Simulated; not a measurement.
# The band structure of LuF₃

LuF₃ in the trigonal space group P3̄m1, a = 3.799 Å and c = 4.211 Å. The bands below were taken from an r²SCAN calculation by the program (a plane-wave cutoff of 500 eV and 9 × 9 × 6 k-points). Dots are the computed points. Zero is the top of the valence band.

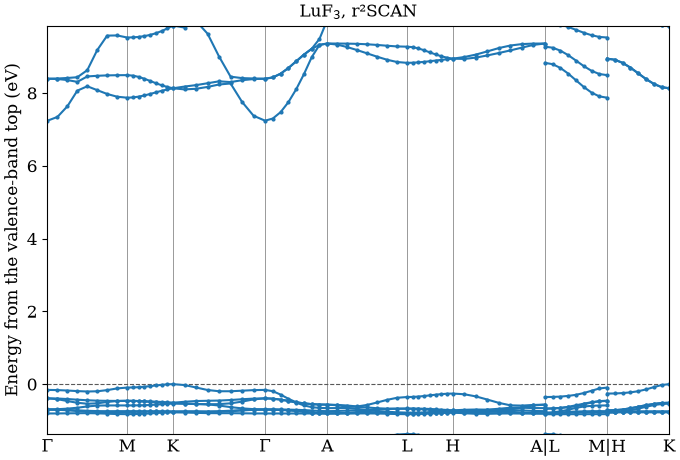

**Where on the path is the highest filled state?** At K.

**Where does the lowest empty state lie?** At Γ.

**Is the gap on this path direct, and how large is it?** Indirect, 7.24 eV; the smallest vertical gap is 7.40 eV.

Whether LuF₃ takes this structure at room conditions isn't tested here.

Run times and hardware (r2SCAN, LuF3, 4 atoms, k-mesh 9×9×6, cutoff 500 eV), all on 2 threads of Arm Neoverse V2, shared host:

| run | dense mesh | wall time |
| --- | --- | --- |
| SCF | – | 5.8 s |
| SCF, dense-mesh levels and bands, from a saved state | 18×18×12 | 20 s |
